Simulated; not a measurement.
# ZnInGaO₄: density of states, PBE and RPBE

ZnInGaO₄, trigonal, space group R3m (No. 160); a = 3.361 Å and c = 26.140 Å. The same cell was run with PBE and RPBE. Each set counts from its own valence-band top. Curves are smoothed (Gaussian, σ = 0.1 eV).

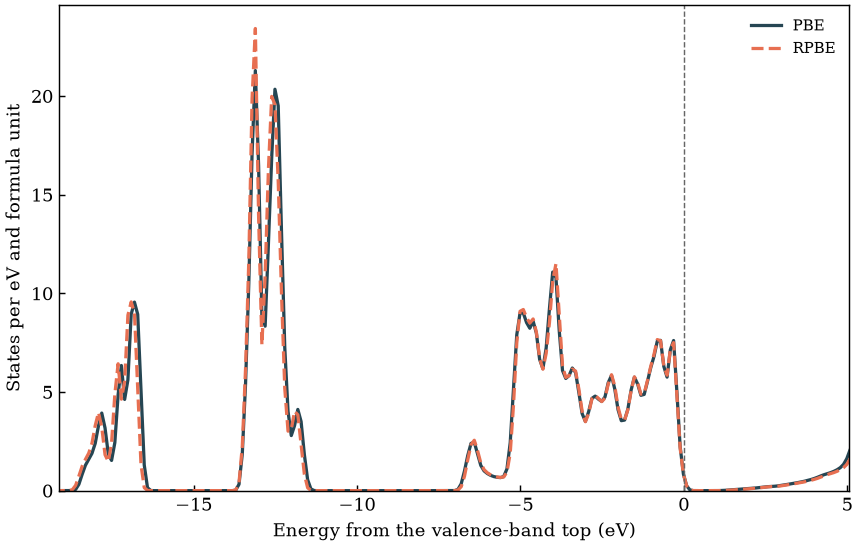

Means are taken over the group of filled bands that holds most of a shell.

| level | gap (eV) | mean energy of filled O 2s (eV) | mean energy of filled In 4d (eV) | mean energy of filled Ga 3d (eV) |
| --- | --- | --- | --- | --- |
| PBE | 1.07 | −17.18 | −12.38 | −13.05 |
| RPBE | 1.17 | −17.27 | −12.44 | −13.08 |

The gap is 0.10 eV wider with RPBE. Counted from the valence-band top, the filled O 2s states lie at −17.18 eV on average with PBE and at −17.27 eV with RPBE.

The run says nothing on whether this crystal structure is the stable one.

Unless a measurement is named, the values are calculated.

What the underlying runs cost (SCF, bands and DOS, ZnInGaO4, 7 atoms, k-mesh 8×8×8, cutoff 420 eV, dense mesh 14×14×14), all on 2 threads of Arm Neoverse V2, shared host:

| level | wall time |
| --- | --- |
| PBE | 83 s |
| RPBE | 83 s |
